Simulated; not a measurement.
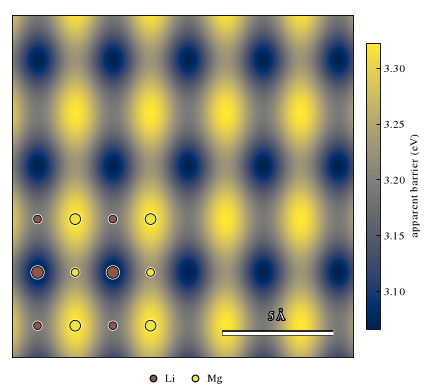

Map of the apparent barrier height, 0.952 eV Å² × (d ln I/dz)², 3.0 Å above LiMg(110) (Pm-3m bulk, the cell from a database of computed structures, not from a measurement, 5 atomic planes (those closer than 0.6 Å count as one), 10 Å, LiMg-terminated) at −0.25 V; lighter colours are higher.

Tersoff–Hamann simulation (s-wave tip); biases are sample biases. Bias windows are sharp sums over the levels of the k mesh.

Method: DFT PBEsol, scalar-relativistic, plane waves, PAW. Cutoff 420 eV, 21 × 15 k-points, Gaussian smearing 0.1 eV, dipole correction. The slab is a cut without reconstruction beyond its cell, at the source's lattice constants, with its lower half held fixed and the rest relaxed. No spin polarisation. The run couldn't confirm all of its levels under its output density. The run warns that the functional's potential is rough in the thin density of the vacuum, where the tip is; weak contrasts and barriers may feel it.

> Where is the apparent barrier highest and lowest, and over what range?

It is highest, 3.3 eV, over the Mg atoms 0.4 Å below the top plane, and lowest, 3.1 eV, over the top Li atoms. The vacuum level lies 3.64 eV above zero bias.

Cost: of two timed runs behind this (inputs of 10 atoms), the shorter took 3.5 min of wall time and the longer 5.1 min, on one thread of AMD EPYC 7R43 (Zen 3). Of these: PBEsol relaxation, 3.5 min. Launch command: `dft run input.yaml --threads 1 --pin off --max-ram 2211MiB --backend cpu --events-out ev --progress --plain --runs-dir out`. The hosts were shared, so the times are rough. The program was a development build.
